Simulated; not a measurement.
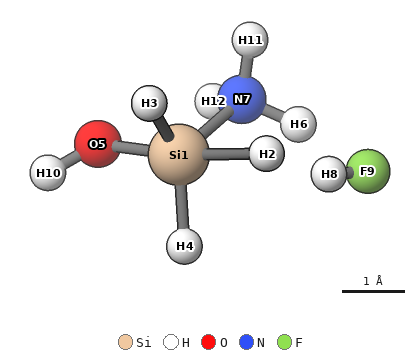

**Figure 1.** The input geometry (ball-and-stick view, seen at a tilt; atoms are numbered from 1 in the order of the input). Bond lengths as drawn: F–H 0.79 Å, H–N 1.01 Å, H–O 0.96 Å, H–Si 1.46 to 1.66 Å, N–Si 1.91 Å and O–Si 1.73 Å.

Geometry relaxation, with input and output: SiNH8OF (part 1 of 2)

SiNH8OF, computed with RKS PBE0-D4/def2-TZVP.

The geometry is a transition state displaced along its imaginary mode. The reaction was set up to form Si1–N7, H6–F9 and H2–H8 and to break Si1–H2, H6–N7 and H8–F9 (atoms counted from 1 in the order of the input); sticks are drawn by distance alone. Figures and captions count atoms from 1; the log counts them from 0 in places.

Log:
```
Functional definition: PBE0
  name "PBE0"
  cite "Adamo & Barone, J. Chem. Phys. 110, 6158 (1999) doi:10.1063/1.478522"
  cite "Perdew, Burke & Ernzerhof, Phys. Rev. Lett. 77, 3865 (1996) doi:10.1103/PhysRevLett.77.3865"
  parent pbe
  parameter a = 0.25
  parameter kappa = 0.804
  parameter beta = 0.06672455060314922
  exchange = (1 - a)*pbe_x(kappa = kappa, mu = beta*pi^2/3) + a*exact_x
  correlation = pbe_c(beta = beta)
1082 factors; their error is unknown
mean field evaluation 1: about -14245.5866 eV, gradient 7.4e1 eV
mean field evaluation 2: about -14235.2695 eV, gradient 1.0e2 eV
mean field evaluation 4: about -14254.2578 eV, gradient 4.8e0 eV
mean field evaluation 8: about -14254.2962 eV, gradient 6.3e-2 eV
mean field evaluation 16: about -14254.3390 eV, gradient 1.7e-5 eV
mean field -14254.33898704 eV, -523.8372958356 hartree, gradient 1.7e-5 eV, S^2 0.000000; 0 other end points of the search recorded, 0 dependent functions left out
the calculation of the forces begins
reference -14254.33901511 eV, -523.8372968674 hartree; 23, 23 occupied and 155, 155 virtual orbitals, 1082 factors
relax step   1: F+E_penalty+E_count = -14254.50009714 eV  Δ(F+E_penalty+E_count) = +0.000e0 eV  max|allowed force component| = 1.541e1 eV/Å  Δτ_max = 0.0000 Å  (27 SCF iters, accepted)
these checks for a lower state are left out or cut short: starts, cluster_reference, orbital_swaps, neighbouring_geometries, increment
1082 factors; their error is unknown
mean field -14255.68406627 eV, -523.8867265857 hartree, gradient 1.5e-5 eV, S^2 0.000000; 0 other end points of the search recorded, 0 dependent functions left out
[... from here on the field's lines of each further geometry are left out, up to the last ...]
relax step   2: F+E_penalty+E_count = -14255.84307788 eV  Δ(F+E_penalty+E_count) = -1.343e0 eV  max|allowed force component| = 8.427e-1 eV/Å  Δτ_max = 0.1942 Å  (37 SCF iters, accepted)
relax step   3: F+E_penalty+E_count = -14255.80136695 eV  Δ(F+E_penalty+E_count) = +4.171e-2 eV  max|allowed force component| = 1.030e0 eV/Å  Δτ_max = 0.1947 Å  (30 SCF iters, rejected (line search))
relax step   4: F+E_penalty+E_count = -14255.90377945 eV  Δ(F+E_penalty+E_count) = -6.070e-2 eV  max|allowed force component| = 2.285e-1 eV/Å  Δτ_max = 0.0969 Å  (30 SCF iters, accepted)
relax step   5: F+E_penalty+E_count = -14255.90059881 eV  Δ(F+E_penalty+E_count) = +3.181e-3 eV  max|allowed force component| = 5.795e-1 eV/Å  Δτ_max = 0.0954 Å  (30 SCF iters, rejected (line search))
relax step   6: F+E_penalty+E_count = -14255.91495059 eV  Δ(F+E_penalty+E_count) = -1.117e-2 eV  max|allowed force component| = 2.233e-1 eV/Å  Δτ_max = 0.0477 Å  (29 SCF iters, accepted)
relax step   7: F+E_penalty+E_count = -14255.91739304 eV  Δ(F+E_penalty+E_count) = -2.442e-3 eV  max|allowed force component| = 1.087e-1 eV/Å  Δτ_max = 0.0296 Å  (32 SCF iters, accepted)
relax step   8: F+E_penalty+E_count = -14255.91829201 eV  Δ(F+E_penalty+E_count) = -8.990e-4 eV  max|allowed force component| = 7.575e-2 eV/Å  Δτ_max = 0.0091 Å  (31 SCF iters, accepted)
relax step   9: F+E_penalty+E_count = -14255.91883813 eV  Δ(F+E_penalty+E_count) = -5.461e-4 eV  max|allowed force component| = 4.836e-2 eV/Å  Δτ_max = 0.0187 Å  (31 SCF iters, accepted)
relax step  10: F+E_penalty+E_count = -14255.91956164 eV  Δ(F+E_penalty+E_count) = -7.235e-4 eV  max|allowed force component| = 3.261e-2 eV/Å  Δτ_max = 0.0417 Å  (30 SCF iters, accepted)
relax step  11: F+E_penalty+E_count = -14255.92132466 eV  Δ(F+E_penalty+E_count) = -1.763e-3 eV  max|allowed force component| = 4.697e-1 eV/Å  Δτ_max = 0.1958 Å  (28 SCF iters, accepted)
relax step  12: F+E_penalty+E_count = -14255.90698527 eV  Δ(F+E_penalty+E_count) = +1.434e-2 eV  max|allowed force component| = 7.241e-1 eV/Å  Δτ_max = 0.1297 Å  (30 SCF iters, rejected (line search))
relax step  13: F+E_penalty+E_count = -14255.93273343 eV  Δ(F+E_penalty+E_count) = -1.141e-2 eV  max|allowed force component| = 4.560e-1 eV/Å  Δτ_max = 0.0648 Å  (30 SCF iters, accepted)
relax step  14: F+E_penalty+E_count = -14255.95247648 eV  Δ(F+E_penalty+E_count) = -1.974e-2 eV  max|allowed force component| = 3.375e-1 eV/Å  Δτ_max = 0.0976 Å  (30 SCF iters, accepted)
relax step  15: F+E_penalty+E_count = -14255.98527885 eV  Δ(F+E_penalty+E_count) = -3.280e-2 eV  max|allowed force component| = 2.408e-1 eV/Å  Δτ_max = 0.1464 Å  (29 SCF iters, accepted)
relax step  16: F+E_penalty+E_count = -14256.03359791 eV  Δ(F+E_penalty+E_count) = -4.832e-2 eV  max|allowed force component| = 5.241e-1 eV/Å  Δτ_max = 0.1942 Å  (30 SCF iters, accepted)
relax step  17: F+E_penalty+E_count = -14256.09036631 eV  Δ(F+E_penalty+E_count) = -5.677e-2 eV  max|allowed force component| = 7.662e-1 eV/Å  Δτ_max = 0.1995 Å  (30 SCF iters, accepted)
relax step  18: F+E_penalty+E_count = -14256.16172312 eV  Δ(F+E_penalty+E_count) = -7.136e-2 eV  max|allowed force component| = 1.018e0 eV/Å  Δτ_max = 0.1948 Å  (30 SCF iters, accepted)
relax step  19: F+E_penalty+E_count = -14256.29788379 eV  Δ(F+E_penalty+E_count) = -1.362e-1 eV  max|allowed force component| = 9.426e-1 eV/Å  Δτ_max = 0.2000 Å  (29 SCF iters, accepted)
relax step  20: F+E_penalty+E_count = -14256.35313058 eV  Δ(F+E_penalty+E_count) = -5.525e-2 eV  max|allowed force component| = 3.758e-1 eV/Å  Δτ_max = 0.1937 Å  (30 SCF iters, accepted)
relax step  21: F+E_penalty+E_count = -14256.36382196 eV  Δ(F+E_penalty+E_count) = -1.069e-2 eV  max|allowed force component| = 3.137e-1 eV/Å  Δτ_max = 0.1016 Å  (30 SCF iters, accepted)
relax step  22: F+E_penalty+E_count = -14256.36362367 eV  Δ(F+E_penalty+E_count) = +1.983e-4 eV  max|allowed force component| = 7.442e-1 eV/Å  Δτ_max = 0.1042 Å  (30 SCF iters, rejected (line search))
relax step  23: F+E_penalty+E_count = -14256.37462870 eV  Δ(F+E_penalty+E_count) = -1.081e-2 eV  max|allowed force component| = 2.027e-1 eV/Å  Δτ_max = 0.0521 Å  (31 SCF iters, accepted)
relax step  24: F+E_penalty+E_count = -14256.37572205 eV  Δ(F+E_penalty+E_count) = -1.093e-3 eV  max|allowed force component| = 1.395e-1 eV/Å  Δτ_max = 0.0165 Å  (31 SCF iters, accepted)
relax step  25: F+E_penalty+E_count = -14256.37807541 eV  Δ(F+E_penalty+E_count) = -2.353e-3 eV  max|allowed force component| = 1.659e-1 eV/Å  Δτ_max = 0.0359 Å  (30 SCF iters, accepted)
relax step  26: F+E_penalty+E_count = -14256.37812961 eV  Δ(F+E_penalty+E_count) = -5.420e-5 eV  max|allowed force component| = 1.632e-1 eV/Å  Δτ_max = 0.0012 Å  (32 SCF iters, accepted)
relax step  27: F+E_penalty+E_count = -14256.37998124 eV  Δ(F+E_penalty+E_count) = -1.852e-3 eV  max|allowed force component| = 1.507e-1 eV/Å  Δτ_max = 0.0363 Å  (30 SCF iters, accepted)
relax step  28: F+E_penalty+E_count = -14256.38077910 eV  Δ(F+E_penalty+E_count) = -7.979e-4 eV  max|allowed force component| = 1.532e-1 eV/Å  Δτ_max = 0.0365 Å  (31 SCF iters, accepted)
relax step  29: F+E_penalty+E_count = -14256.38152181 eV  Δ(F+E_penalty+E_count) = -7.427e-4 eV  max|allowed force component| = 1.027e-1 eV/Å  Δτ_max = 0.0377 Å  (31 SCF iters, accepted)
relax step  30: F+E_penalty+E_count = -14256.38188314 eV  Δ(F+E_penalty+E_count) = -3.613e-4 eV  max|allowed force component| = 1.107e-1 eV/Å  Δτ_max = 0.0189 Å  (31 SCF iters, accepted)
relax step  31: F+E_penalty+E_count = -14256.38205844 eV  Δ(F+E_penalty+E_count) = -1.753e-4 eV  max|allowed force component| = 1.016e-1 eV/Å  Δτ_max = 0.0064 Å  (32 SCF iters, accepted)
relax step  32: F+E_penalty+E_count = -14256.38223751 eV  Δ(F+E_penalty+E_count) = -1.791e-4 eV  max|allowed force component| = 6.601e-2 eV/Å  Δτ_max = 0.0114 Å  (32 SCF iters, accepted)
relax step  33: F+E_penalty+E_count = -14256.38231221 eV  Δ(F+E_penalty+E_count) = -7.471e-5 eV  max|allowed force component| = 1.352e-2 eV/Å  Δτ_max = 0.0203 Å  (31 SCF iters, accepted)
relax step  34: F+E_penalty+E_count = -14256.38227339 eV  Δ(F+E_penalty+E_count) = +3.883e-5 eV  max|allowed force component| = 3.787e-2 eV/Å  Δτ_max = 0.0046 Å  (32 SCF iters, rejected (line search))
the calculation of the forces begins
reference -14256.22720975 eV, -523.9066867404 hartree; 23, 23 occupied and 155, 155 virtual orbitals, 1082 factors
relax step  35: F+E_penalty+E_count = -14256.38235903 eV  Δ(F+E_penalty+E_count) = -4.682e-5 eV  max|allowed force component| = 4.393e-3 eV/Å  Δτ_max = 0.0022 Å  (32 SCF iters, accepted)
```

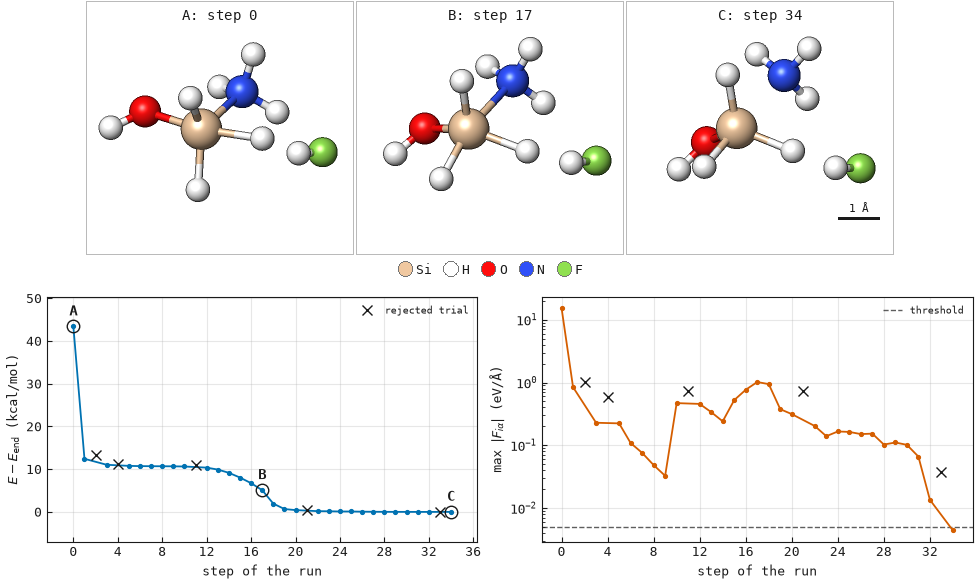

**Figure 2.** Frames of the relaxation (ball-and-stick view, seen at a tilt) above the curves, on which the letters mark them (the first geometry is step 0 here and step 1 in the log).

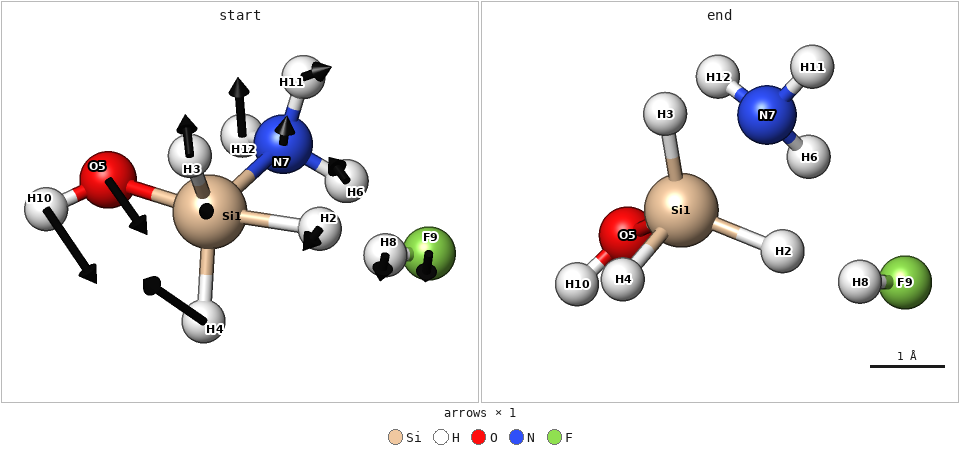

**Figure 3.** Before (left) and after (right) the relaxation, at one scale (ball-and-stick view, seen at a tilt). The black arrows give the displacements, at true length. The largest move after the best rigid fit is that of H4, 1.60 Å. Largest moves by element: H 1.60 Å, O 0.97 Å, F 0.64 Å, N 0.43 Å, Si 0.26 Å. Among the contacts that change: Si1–N7 1.915 → 2.245 Å, H8–F9 0.786 → 0.938 Å, Si1–H2 1.658 → 1.511 Å, Si1–O5 1.727 → 1.667 Å. Among the angles that change: H2–Si1–O5 168.6° → 119.6°, H2–Si1–H3 83.8° → 111.6°, H3–Si1–H4 125.4° → 101.6°. After 34 geometry steps the energy has fallen by 43.4 kcal/mol. The largest force component goes from 15 to 0.0044 eV/Å. The line search rejected the trial steps at points 2, 4, 11, 21, 33 (counted from 0) and went back. (Atoms are counted from 1 in the order of the input.)

```
1082 factors; their error is unknown
mean field -14256.22718132 eV, -523.9066856955 hartree, gradient 1.7e-5 eV, S^2 0.000000; 1 other end points of the search recorded, 0 dependent functions left out
the calculation of the forces begins
reference -14256.22720975 eV, -523.9066867404 hartree; 23, 23 occupied and 155, 155 virtual orbitals, 1082 factors
Total energy: -14256.38238747 eV, -523.9123894163 hartree
Atom 0 at    -0.365800     0.184064     1.023627 Å, force     0.000412    -0.002987    -0.001698 eV/Å
Atom 1 at    -0.685071    -1.198161     0.503466 Å, force     0.000435     0.000544     0.000760 eV/Å
Atom 2 at     0.838876     0.176074     1.896869 Å, force    -0.000395    -0.000314    -0.001547 eV/Å
Atom 3 at    -1.480054     0.281761     2.043176 Å, force    -0.000009     0.000562    -0.001444 eV/Å
Atom 4 at    -0.743239     1.519202     0.098822 Å, force    -0.003910     0.002010     0.003950 eV/Å
Atom 5 at     0.774016    -0.123091    -1.487198 Å, force     0.002792     0.002645     0.000708 eV/Å
Atom 6 at     1.193620     0.097328    -0.588947 Å, force     0.000576    -0.001603    -0.001951 eV/Å
Atom 7 at    -0.843253    -1.590453    -0.978186 Å, force    -0.001113     0.000568     0.004393 eV/Å
Atom 8 at    -0.702861    -1.738321    -1.893310 Å, force    -0.001079    -0.001785    -0.002519 eV/Å
Atom 9 at    -1.523168     1.963242     0.438604 Å, force     0.000680     0.000458    -0.001329 eV/Å
Atom 10 at     1.918080    -0.586356    -0.403190 Å, force     0.000794     0.001393     0.000546 eV/Å
Atom 11 at     1.618953     1.014711    -0.653831 Å, force     0.000817    -0.001491     0.000130 eV/Å
Dipole moment:     0.441191     0.217196    -0.019360 e Å
```

Trajectory as extended XYZ (Å, eV, eV/Å), 18 of the 35 frames kept, from step=1 to step=35:
```
12
Properties=species:S:1:pos:R:3:forces:R:3 step=1 energy=-14254.50010
Si   -0.3371    0.1970    0.7765   -0.4035  -0.3793   0.0905
H    -0.3336   -1.4486    0.5761    0.1151   0.8427   0.4485
H     0.3214   -0.1162    2.0465    0.1507   0.2114   0.5748
H    -1.8088    0.1509    0.5323   -0.0664   0.1820   0.1110
O    -0.1092    1.9085    0.7306   -0.0504  -0.0548  -0.0575
H     0.4446   -0.5299   -1.3961   -0.1316  -0.1263  -0.7224
N     0.7862    0.1830   -0.7738    0.4847   0.5863   0.5200
H    -0.5034   -1.7714   -0.6913   -2.8706   3.6994  14.5454
F    -0.3608   -1.9942   -1.4310    2.4631  -4.8440 -15.4116
H    -0.6529    2.4347    1.3277    0.1650  -0.3178  -0.1721
H     1.7167   -0.1178   -0.5039    0.1253   0.1268   0.0922
H     0.8370    1.1040   -1.1936    0.0185   0.0737  -0.0189
12
Properties=species:S:1:pos:R:3:forces:R:3 step=3 energy=-14255.80137 accepted=F
Si   -0.3542    0.1954    0.7916   -0.1284   0.2973  -0.0699
H    -0.3371   -1.3904    0.4885    0.1765  -0.1278   0.4166
H     0.2731   -0.0270    2.1275   -0.0580  -0.1666  -0.0085
H    -1.8362    0.2023    0.5928    0.0488  -0.1094   0.0983
O    -0.1026    1.8949    0.7023    0.0447   0.0106  -0.0749
H     0.4369   -0.4795   -1.4477   -0.0306   0.1228  -0.0154
N     0.7949    0.1971   -0.7622    0.1403  -0.0598  -0.0977
H    -0.3611   -2.0063   -0.5894   -0.5354   0.3826  -1.0296
F    -0.4866   -2.0202   -1.5942    0.3374  -0.3539   0.7548
H    -0.6126    2.4142    1.3255    0.0026  -0.0574   0.0093
H     1.7238   -0.1179   -0.4948    0.0012   0.0548  -0.0003
H     0.8621    1.1372   -1.1400    0.0011   0.0068   0.0174
12
Properties=species:S:1:pos:R:3:forces:R:3 step=5 energy=-14255.90060 accepted=F
Si   -0.3474    0.1901    0.7914   -0.0755   0.0158   0.0776
H    -0.2851   -1.4011    0.5488   -0.0015  -0.0087   0.0522
H     0.2418   -0.0312    2.1468   -0.0014  -0.0084  -0.0144
H    -1.8310    0.1625    0.6346   -0.0111  -0.0096   0.0104
O    -0.1053    1.8866    0.6690    0.0055   0.0159  -0.0276
H     0.4689   -0.4525   -1.4800    0.0651   0.0885   0.1332
N     0.8160    0.2050   -0.7702    0.0375  -0.0618  -0.1678
H    -0.5163   -1.9596   -0.6154    0.1355   0.1481  -0.5795
F    -0.4504   -2.0574   -1.5977   -0.1127  -0.1254   0.4761
H    -0.6127    2.3995    1.2989   -0.0082  -0.0007   0.0356
H     1.7487   -0.0979   -0.5024   -0.0267  -0.0220  -0.0182
H     0.8729    1.1561   -1.1240   -0.0066  -0.0317   0.0222
12
Properties=species:S:1:pos:R:3:forces:R:3 step=7 energy=-14255.91739
Si   -0.3632    0.1996    0.7988   -0.0311  -0.0890  -0.0487
H    -0.2870   -1.3844    0.5457   -0.0058   0.0308   0.0255
H     0.2471   -0.0126    2.1444    0.0093   0.0078   0.0173
H    -1.8523    0.1545    0.6841    0.0149   0.0193   0.0063
O    -0.1348    1.8936    0.6460   -0.0502   0.0618   0.1087
H     0.4694   -0.4349   -1.4910    0.0261   0.0240   0.0115
N     0.8190    0.2038   -0.7726    0.0222   0.0699  -0.0229
H    -0.4948   -1.9369   -0.6538    0.0001  -0.0063  -0.0324
F    -0.4497   -2.1101   -1.6078   -0.0113  -0.0095   0.0386
H    -0.5979    2.4014    1.3176    0.0469  -0.0580  -0.0940
H     1.7376   -0.1292   -0.4934   -0.0136  -0.0172  -0.0146
H     0.9067    1.1552   -1.1184   -0.0075  -0.0335   0.0046
```

The PBE0-D4/def2-TZVP run behind this (12 atoms in its input) needed 68 s of wall time on 4 threads of Arm Neoverse V2. Launch command: `dft run in.yaml --threads 4 --pin off --events-out ev --progress --plain --max-ram 9574MiB`. The host was shared with other jobs. The program was a development build.
